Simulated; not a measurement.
## ZnGeP2 (I-42d): how ε∞ follows the gap

The empty bands of ZnGeP2 (I-42d) are shifted up rigidly by Δ, and ε∞ along x is computed for each shift. x, y and z are the Cartesian axes of the input cell.

Cell: a, b, c = 6.622, 6.622, 6.622 Å (primitive vectors), 8 atoms.

Method: PBE, independent particles, k-mesh 6×6×6 with interpolation inside its cells, Gaussian parameter 0.1 eV.

Launch of the response step: `dft run input.yaml --threads 4 --pin off --max-ram 8192MiB --backend cpu --events-out ev --progress --plain --runs-dir out`. The series took 13.1 min in all, on 4 threads of Intel(R) Xeon(R) Processor @ 2.50GHz (Skylake/Cascade Lake), on a shared host.

```
Δ (eV)  ε∞ along x
  0.00      12.110
  0.40      11.062
  0.80      10.213
  1.20       9.508
  1.60       8.911
  2.00           ?
```

With one effective transition at E₀ and fixed dipole strength, ε∞ − 1 = A/(E₀ + Δ), so 1/(ε∞ − 1) is linear in Δ.

Working, on the rows shown:

| x = Δ (eV) | y = 1/(ε∞ − 1) |
| --- | --- |
| 0 | 0.090009 |
| 0.4 | 0.0993838 |
| 0.8 | 0.108542 |
| 1.2 | 0.117536 |
| 1.6 | 0.126406 |

Means: x̄ = 0.8, ȳ = 0.10838. Σ(x − x̄)(y − ȳ) = 0.03638, Σ(x − x̄)² = 1.6. Slope = 0.03638 / 1.6 = 0.02274; intercept = ȳ − slope · x̄ = 0.090186. Turned back into ε∞ along x, the line misses the rows shown by at most 0.022.

Question: Predict the last column of the withheld row from the fit.

Answer: At x = 2 the line gives y = 0.13566, that is 8.371. The run gave 8.399, so the extrapolation is off by 0.028, 0.7 % of the range in the table.

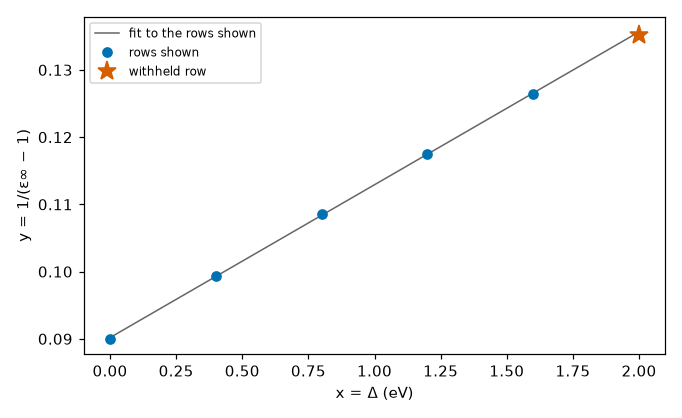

Refitted with all rows, the slope is 0.02256 and the intercept 0.090283. These give E₀ = intercept/slope = 4.0 eV, far above the least direct gap of 1.49 eV: most of the screening comes from transitions well over the edge. Over the first step ε∞ falls by 22 % per eV. The cell comes from an older database entry, whose edges can be off by a per cent or so. Excitons are left out and so are local fields; PBE gaps are as a rule too small. Spin-orbit coupling is left out.

[Logs are printed without paths, hosts, clocks, repeated set-up lines and the standing remarks that a program may print on its own settings, such as how far it seeks lower states.]
